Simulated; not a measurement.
# Single-point calculation of LuNiSn (part 1 of 2)

The run: single-point calculation of LuNiSn (Pnma, 12 atoms in the cell). Method and program: DFT PBEsol, scalar-relativistic, plane waves, PAW, spin-polarised.

The structure derives from a Materials Project entry. Figures and captions count atoms from 1; the log counts them from 0 in places.

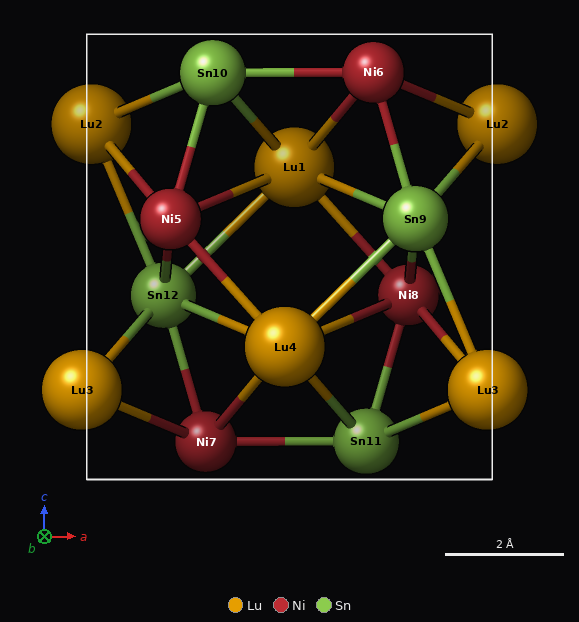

Fig. 1: The structure as given in the input (ball-and-stick view of the cell of the calculation, along the b axis; atoms are numbered from 1 in the order of the input). An atom can appear more than once, as a periodic image.

## Input
```yaml
crystal:
  lattice:
    - [6.93580338, 0.0, 0.0]
    - [0.0, 4.39927085, 0.0]
    - [0.0, 0.0, 7.60907166]
  atoms:
    - { symbol: Lu, position: [0.51178562, 0.75, 0.70145401] }
    - { symbol: Lu, position: [0.01178562, 0.75, 0.79854599] }
    - { symbol: Lu, position: [0.98821438, 0.25, 0.20145401] }
    - { symbol: Lu, position: [0.48821438, 0.25, 0.29854599] }
    - { symbol: Ni, position: [0.2068366, 0.25, 0.58530688], spin: 0.8 }
    - { symbol: Ni, position: [0.7068366, 0.25, 0.91469312], spin: 0.8 }
    - { symbol: Ni, position: [0.2931634, 0.75, 0.08530688], spin: 0.8 }
    - { symbol: Ni, position: [0.7931634, 0.75, 0.41469312], spin: 0.8 }
    - { symbol: Sn, position: [0.81062974, 0.25, 0.5860746] }
    - { symbol: Sn, position: [0.31062974, 0.25, 0.9139254] }
    - { symbol: Sn, position: [0.68937026, 0.75, 0.0860746] }
    - { symbol: Sn, position: [0.18937026, 0.75, 0.4139254] }
basis:
  ecutwfc: 420
kpoints:
  mp_grid: { grid: [4, 4, 4] }
hamiltonian:
  xc: pbesol
scf:
  occupations: { method: gaussian, width: 0.1 }
  lower_state_search: "off"
output:
  forces: true
  stress: true
  eigenvalues: true
  populations: true
magnetization:
  spin_polarized: true
```

Machine: 8 threads of Arm Neoverse V2, 24 GiB of memory available, shared host.

Launch command:
```bash
dft run input.yaml --threads 8 --pin off --max-ram 14336MiB --backend cpu --events-out ev --progress --plain --runs-dir out
```

## What the program printed
```
Lu: projections on atomic orbitals take those of the free atom [Kr 4d10] 4f14 5s2 5p6 5d1 6s2, of charge +0.00 (hamiltonian.pseudopotentials.projection_atoms); the dataset's partial waves leave at most 5.1e-5 of an orbital's norm unspanned inside its sphere
Engine: dft, aarch64-unknown-linux-gnu
Pseudopotentials: kind: paw
Pseudopotential: Lu, paw, valence charge 25, recommended cutoff 420 eV (normal), Lu.paw
Pseudopotential: Ni, paw, valence charge 18, recommended cutoff 420 eV (normal), Ni.paw
Pseudopotential: Sn, paw, valence charge 14, recommended cutoff 420 eV (normal), Sn.paw
Functional definition: PBEsol
  exchange = pbesol_x
  correlation = pbesol_c
Crystal: 12 atoms, lattice volume = 232.172 Å³
Basis set: ecut = 420 eV, 4593 PW (Γ), exchange–correlation on 96×60×108 points (8 copies of the dense FFT grid, shifted against one another)
Bands: 139, of which v1, the nominal top of the filled ones, is band 114 counted from 1 (113 counted from 0)
Symmetry: 8 space group operations
Space group: Pnma (ITA 62), of the structure as read, at distance tolerance 6.1e-5 Å
Magnetic group: BNS 62.441 (UNI 539), of the structure as read, at distance tolerance 6.1e-5 Å
k-points: 27 of 64
Non-local potential: Lu, projectors of the file, l = 0: 3, l = 1: 2, l = 2: 2, l = 3: 3
Non-local potential: Ni, projectors of the file, l = 0: 3, l = 1: 2, l = 2: 3, l = 3: 1
Non-local potential: Sn, projectors of the file, l = 0: 2, l = 1: 2, l = 2: 2, l = 3: 2
PAW form: soft (Blöchl's): semilocal exchange-correlation on the pseudo side does not see the compensation charge
PAW frozen core: Lu, regenerated for the run's functional, and the local potential with it (the file was generated under x = pbe(κ = 0.804, μ = 0.2195149727645171), c = pbe(β = 0.06672455060314922))
PAW frozen core: Ni, regenerated for the run's functional, and the local potential with it (the file was generated under x = pbe(κ = 0.804, μ = 0.2195149727645171), c = pbe(β = 0.06672455060314922))
PAW frozen core: Sn, regenerated for the run's functional, and the local potential with it (the file was generated under x = pbe(κ = 0.804, μ = 0.2195149727645171), c = pbe(β = 0.06672455060314922))
PAW one-centre angular grid: Lu, 590 points (default); XC on 64 Gauss nodes
PAW one-centre angular grid: Ni, 590 points (default); XC on 64 Gauss nodes
PAW one-centre angular grid: Sn, 590 points (default); XC on 64 Gauss nodes
Initial density: superposition of atomic densities (chi_scale 0.1, normalization cell, long waves kept (reshape's long-wave potential 0.00 eV rms))
Starting moments: Σ|m| = 3.2 μB on 4 of 12 sites
Initial wavefunctions: pseudopotential atomic-orbital guess
Functional: x = pbesol(κ = 0.804, μ = 0.12345679012345678), c = pbesol(β = 0.046)
iter 1 solved again at ethr=1.81e-3 eV; its pass at ethr=3.10e-3 eV (dr2=4.12e0 eV) is discarded
SCF iter   1: F=—  HF=-105474.142241 eV  |F-HF|=—  |Δ(HF+E_count)|=         —  Δρ=3.98e-2 (↑3.98e-2 ↓3.26e-2)  dr2=4.15e0  dr2_m=2.09e0  M=0.675 μB ∫|m|=1.228 μB  β_m=0.30  ethr=1.81e-3  ⟨swp⟩=2.4  Hψ=47415  notcnv=0
preconditioner: auto → Kerker (q_TF=auto, 2.720 Å⁻¹)  [metal: Δε(μ)=0.029 eV  Ē_g=13.557 eV  σ=0.100 eV  W_gap=0.16  n_scr=74 (ndim 8)  ℏωp=33.4 eV  f_vac=0.000  D(μ)=5.69/eV (n_scr^D=38)]
spin=Collinear: Kerker preconditioning applied to the charge; magnetization (m = ρ↑ − ρ↓) channel mixes plain (no charge-response kernel on spin).
SCF iter   2: F=—  HF=-105473.575316 eV  |F-HF|=—  |Δ(HF+E_count)|=   5.67e-1  Δρ=3.37e-2 (↑2.44e-2 ↓3.37e-2)  dr2=3.50e0  dr2_m=1.38e0  M=0.515 μB ∫|m|=0.984 μB  β_m=0.30  ethr=1.81e-3  ⟨swp⟩=2.1  Hψ=9520  notcnv=0
SCF iter   3: F=—  HF=-105473.330239 eV  |F-HF|=—  |Δ(HF+E_count)|=   2.45e-1  Δρ=2.29e-2 (↑2.17e-2 ↓2.29e-2)  dr2=1.67e0  dr2_m=8.21e-1  M=0.430 μB ∫|m|=0.914 μB  β_m=0.30  ethr=1.54e-3  ⟨swp⟩=2.3  Hψ=11179  notcnv=0  defer=494
SCF iter   4: F=—  HF=-105473.007782 eV  |F-HF|=—  |Δ(HF+E_count)|=   3.22e-1  Δρ=1.78e-2 (↑1.78e-2 ↓1.39e-2)  dr2=9.04e-2  dr2_m=5.02e-1  M=0.392 μB ∫|m|=0.770 μB  β_m=0.30  ethr=7.31e-4  ⟨swp⟩=3.3  Hψ=12966  notcnv=0  defer=980
SCF iter   5: F=—  HF=-105472.962652 eV  |F-HF|=—  |Δ(HF+E_count)|=   4.51e-2  Δρ=1.63e-2 (↑9.12e-3 ↓1.63e-2)  dr2=1.02e-1  dr2_m=3.42e-1  M=0.313 μB ∫|m|=0.640 μB  β_m=0.30  ethr=3.96e-5  ⟨swp⟩=2.9  Hψ=16323  notcnv=0  defer=974
SCF iter   6: F=—  HF=-105472.978780 eV  |F-HF|=—  |Δ(HF+E_count)|=   1.61e-2  Δρ=1.26e-2 (↑1.26e-2 ↓7.65e-3)  dr2=4.64e-2  dr2_m=2.16e-1  M=0.260 μB ∫|m|=0.562 μB  β_m=0.30  ethr=3.96e-5  ⟨swp⟩=2.0  Hψ=10637  notcnv=0  defer=974
SCF iter   7: F=—  HF=-105472.989313 eV  |F-HF|=—  |Δ(HF+E_count)|=   1.05e-2  Δρ=9.71e-3 (↑9.71e-3 ↓6.91e-3)  dr2=1.72e-2  dr2_m=1.46e-1  M=0.211 μB ∫|m|=0.476 μB  β_m=0.30  ethr=2.04e-5  ⟨swp⟩=1.6  Hψ=9236  notcnv=0  defer=972
SCF iter   8: F=—  HF=-105472.999790 eV  |F-HF|=—  |Δ(HF+E_count)|=   1.05e-2  Δρ=7.44e-3 (↑6.38e-3 ↓7.44e-3)  dr2=2.81e-3  dr2_m=1.01e-1  M=0.170 μB ∫|m|=0.399 μB  β_m=0.30  ethr=7.53e-6  ⟨swp⟩=2.0  Hψ=12695  notcnv=0  defer=972
SCF iter   9: F=—  HF=-105473.004885 eV  |F-HF|=—  |Δ(HF+E_count)|=   5.09e-3  Δρ=5.86e-3 (↑5.52e-3 ↓5.86e-3)  dr2=1.64e-4  dr2_m=6.88e-2  M=0.137 μB ∫|m|=0.337 μB  β_m=0.30  ethr=1.23e-6  ⟨swp⟩=2.9  Hψ=13212  notcnv=0  defer=972
Mixer restart at iter 9: flushing history
spin-set hold released at iteration 9 (site moments contracting): the magnetisation degrees of freedom join the quasi-Newton model from the next iteration; the mixer history was flushed
SCF iter  10: F=—  HF=-105473.009143 eV  |F-HF|=—  |Δ(HF+E_count)|=   4.26e-3  Δρ=4.81e-3 (↑4.58e-3 ↓4.81e-3)  dr2=9.09e-5  dr2_m=4.69e-2  M=0.111 μB ∫|m|=0.285 μB  β_m=0.46  ethr=7.19e-8  ⟨swp⟩=2.8  Hψ=15777  notcnv=0  defer=972
SCF iter  11: F=—  HF=-105473.017786 eV  |F-HF|=—  |Δ(HF+E_count)|=   8.64e-3  Δρ=1.95e-3 (↑9.51e-4 ↓1.95e-3)  dr2=1.80e-3  dr2_m=4.46e-3  M=0.029 μB ∫|m|=0.101 μB  β_m=0.51  ethr=3.99e-8  ⟨swp⟩=3.2  Hψ=18244  notcnv=0  defer=972
SCF iter  12: F=—  HF=-105473.018526 eV  |F-HF|=—  |Δ(HF+E_count)|=   7.40e-4  Δρ=4.96e-4 (↑4.96e-4 ↓3.62e-4)  dr2=9.70e-4  dr2_m=3.13e-5  M=-0.005 μB ∫|m|=0.024 μB  β_m=0.44  ethr=3.99e-8  ⟨swp⟩=3.0  Hψ=17670  notcnv=0  defer=962
SCF iter  13: F=—  HF=-105473.018509 eV  |F-HF|=—  |Δ(HF+E_count)|=   1.65e-5  Δρ=1.54e-4 (↑1.54e-4 ↓1.00e-4)  dr2=5.05e-5  dr2_m=1.29e-5  M=-0.004 μB ∫|m|=0.016 μB  β_m=0.72  ethr=3.99e-8  ⟨swp⟩=2.4  Hψ=13088  notcnv=0  defer=962
SCF iter  14: F=—  HF=-105473.018592 eV  |F-HF|=—  |Δ(HF+E_count)|=   8.28e-5  Δρ=2.14e-4 (↑2.14e-4 ↓1.71e-4)  dr2=2.44e-4  dr2_m=2.25e-6  M=-0.002 μB ∫|m|=0.007 μB  β_m=0.72  ethr=2.22e-8  ⟨swp⟩=2.7  Hψ=14935  notcnv=0  defer=962
SCF iter  15: F=—  HF=-105473.018585 eV  |F-HF|=—  |Δ(HF+E_count)|=   7.36e-6  Δρ=1.32e-4 (↑1.32e-4 ↓1.11e-4)  dr2=1.06e-4  dr2_m=4.92e-7  M=-0.001 μB ∫|m|=0.003 μB  β_m=0.70  ethr=2.22e-8  ⟨swp⟩=2.6  Hψ=13624  notcnv=0  defer=962
SCF iter  16: F=—  HF=-105473.018576 eV  |F-HF|=—  |Δ(HF+E_count)|=   8.89e-6  Δρ=1.08e-5 (↑6.82e-6 ↓1.08e-5)  dr2=3.27e-7  dr2_m=5.22e-8  M=-0.000 μB ∫|m|=0.001 μB  β_m=0.85  ethr=2.22e-8  ⟨swp⟩=2.0  Hψ=10679  notcnv=0  defer=962
SCF iter  17: F=—  HF=-105473.018576 eV  |F-HF|=—  |Δ(HF+E_count)|=   1.93e-7  Δρ=8.92e-6 (↑5.73e-6 ↓8.92e-6)  dr2=3.35e-7  dr2_m=1.37e-8  M=-0.000 μB ∫|m|=0.001 μB  β_m=0.93  ethr=1.43e-10  ⟨swp⟩=2.6  Hψ=13589  notcnv=0  defer=962
iter 18 did not close the SCF: its close was put off for a magnetic moment that had not settled (scf_convergence_deferred on its scf_iter line)
SCF iter  18: F=-105473.018576 eV  HF=-105473.018576 eV  |F-HF|=8.73e-11  |Δ(HF+E_count)|=   1.80e-8  Δρ=7.12e-7 (↑3.68e-7 ↓7.12e-7)  dr2=6.50e-10  dr2_m=5.35e-10  M=-0.000 μB ∫|m|=0.000 μB  β_m=0.92  ethr=4.39e-11  ⟨swp⟩=13.0  Hψ=50131  notcnv=0
SCF iter  19: F=-105473.018576 eV  HF=-105473.018576 eV  |F-HF|=8.73e-11  |Δ(HF+E_count)|=  8.73e-10  Δρ=1.44e-7 (↑1.44e-7 ↓1.40e-7)  dr2=9.84e-11  dr2_m=1.52e-11  M=-0.000 μB ∫|m|=0.000 μB  ethr=1.00e-12  ⟨swp⟩=2.1  Hψ=24230  notcnv=0
WARN: the starting moments were not kept: the SCF closed with an absolute magnetisation of 1.5e-5 μB, where they sum to 3.2 μB in size (4 sites). That is at most 0.1 of that sum. Measured as dr2_m measures the in/out step, that magnetisation stands 5.0e-12 eV from none, at or under the dr2_threshold of 1.0e-7 eV: it is no larger than a step whose dr2_m would equal this threshold. The system may hold no moment; this SCF shows only that its start led to no more than that. To try another start: raise the starting moments (crystal.atoms[].spin, magnetization.per_species, magnetization.initial_magnetization, or on a non-collinear deck that types none of these the spinor_matrix: blocks that start its atoms; where the total moment is fixed, keep their sum and leave initial_magnetization as it is; typed ones take the place of any that the run laid by itself, positive ones on a crystal's lanthanoids without a Hubbard term where scf.initial_density.shell_occupations: [] is typed) or, if the notice of its spin-set hold's release reads "site moments contracting" or "site moments show no strong build", lengthen the hold (scf.mixing.spin_hold: { on: { confirm: 4 } }). Each may lead to a state that holds a moment. A second SCF, from the converged charge density, with the starting moments and any scf.initial_density.shell_occupations laid on it anew, would have followed, and was not run: the deck does not ask for one (magnetization.retry_lost_moments is false, the default). To let it run, set magnetization.retry_lost_moments: true and run the deck again, where that key's refused combinations let it; where memory then withholds it, that run's warning says so.
SCF 1 converged in 19 iterations: F = -105473.018576 eV  dr2 = 9.84e-11
  greatest PAW one-centre occupation: 1.001 electrons in one spin orbital (limit 2), on the Ni atom at site 7 (counted from 0), in its partial waves of l = 1
```

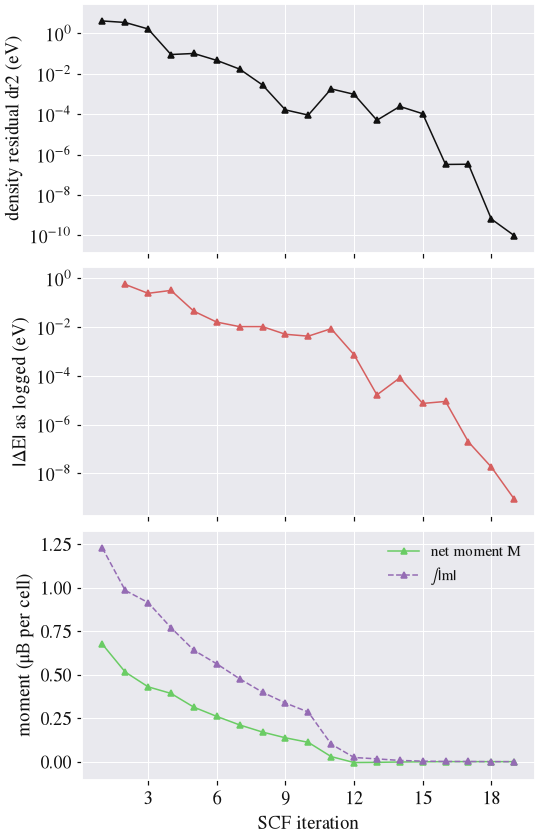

Fig. 2: Convergence of the self-consistent field: density residual dr2, size of the energy change and magnetic moment against the SCF iteration. The residual falls unevenly and jumps up by a factor of two or more 2 times on the way down. The net moment goes from 0.7 to 0.0 μB per cell, and ∫|m| falls to zero.

```
SCF converged after 19 iterations
Magnetization: -0.0000 μB (114.0000 up, 114.0000 down)
Absolute magnetization: 0.0000 μB (∫|ρ↑−ρ↓|, with the PAW one-centre terms)
Spin contamination: 0.0000 ħ² per cell (⟨S²⟩ above its minimum at these occupations)
Per-site moments (μB) at R_I (Å): [(-6.839480453734367e-7, 1.2075561886056263), (-6.839480450438319e-7, 1.2075561886056267), (-6.83948044845629e-7, 1.2075561886056267), (-6.839480451719011e-7, 1.2075561886056267), (2.3534886752521177e-7, 1.056002287338257), (2.3534886749589445e-7, 1.056002287338257), (2.35348867672091e-7, 1.056002287338257), (2.3534886780802424e-7, 1.056002287338257), (-8.634974430336895e-8, 1.056002287338257), (-8.634974436630725e-8, 1.056002287338257), (-8.634974435753752e-8, 1.056002287338257), (-8.63497443489985e-8, 1.056002287338257)]
Free energy (F): -105473.018576 eV
Harris-Foulkes:  -105473.018576 eV  (|F-HF|=8.73e-11)
Internal energy: -105472.985215 eV  (E = F + TS)
E sigma→0 (E₀):  -105473.001896 eV
Entropy (-TS):   -0.033361 eV (-2.780 meV/atom)
Fermi energy:    15.398047 eV
--- Per-component energies (eV) ---
  E_band       = -1216.201563
  E_kinetic    = 3575.676630
  E_local      = -44378.502086  (includes V_loc(G=0)·N_el)
  E_nonlocal   = 4762.319724
  E_hartree    = 19420.625785
  E_xc         = -2724.480444
  E_vxc        = -1861.114085  (∫ρ·V_xc dr)
  E_paw        = -51684.559487  (= ΣΔE_a)
  E_vpaw       = -2155.835725  (= ΣTr[D̂ρ^β])
  E_aug_tail   = 0.002084  (compensation charges beyond the density's cutoff)
  E_ewald      = -34450.764606
  E_core_change = 6.697185  (= ΣΔE_core)
  E_smearing   = -0.033361  (= −TS)
  E_closure    = 0.000000  (closes the sum)
  Σ components = -105473.018576   (vs F -105473.018576, Δ=0.00e0)
```

Cost: the PBEsol single point behind this (12 atoms in its input) took 32 s (wall time) on 8 threads of Arm Neoverse V2. The machine was shared, so the time is rough. The program was a development build.
